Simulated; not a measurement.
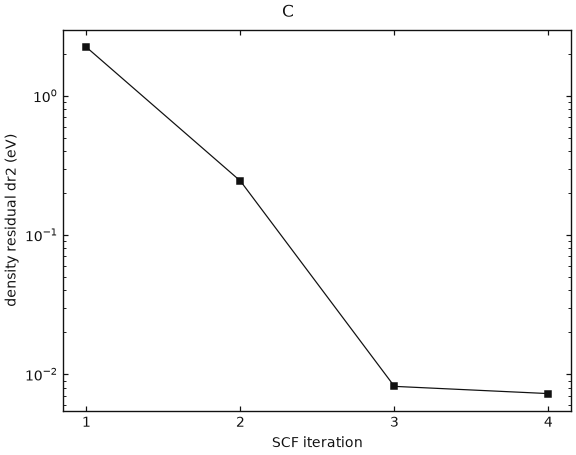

The plot shows the SCF iterations of a calculation: density residual dr2.

C (4 atoms in the cell), run with an electronic-structure code.

```
crystal:
  lattice:
    - [2.7117946417, 0.0, 0.0]
    - [-1.3558973208, 2.3484830496, 0.0]
    - [0.0, 0.0, 23.9222939139]
  atoms:
    - { symbol: C, position: [0.0, 0.0, 0.5711557753] }
    - { symbol: C, position: [0.0, 0.0, 0.4288442247] }
    - { symbol: C, position: [0.3333333333, 0.6666666667, 0.4288237756] }
    - { symbol: C, position: [0.6666666667, 0.3333333333, 0.5711762244] }
kpoints:
  mp_grid: { grid: [24, 24, 2] }
hamiltonian:
  xc: pbe
  dispersion: d3bj
  pseudopotentials: { kind: nc, accuracy: standard }
scf:
  occupations: { method: gaussian, width: 0.15 }
output:
  forces: true
  eigenvalues: true
  stress: true
accuracy: low
```

Run as:
```bash
dft run input.yaml --threads 1 --pin off --max-ram 2560MiB --backend cpu --events-out ev --progress --plain --runs-dir out
```

How did this run end?

It did not finish: the time limit cut it off after 4 iterations. The residual is still falling at the last step (down to 7 × 10⁻³).

Cost: the run behind this (4 atoms in its input) was stopped at its time limit after 16 s of wall time on one thread of Intel Xeon 6975P-C (Granite Rapids), with a peak memory of 1.1 GiB. The host was shared, so the time is rough. The program was a development build.
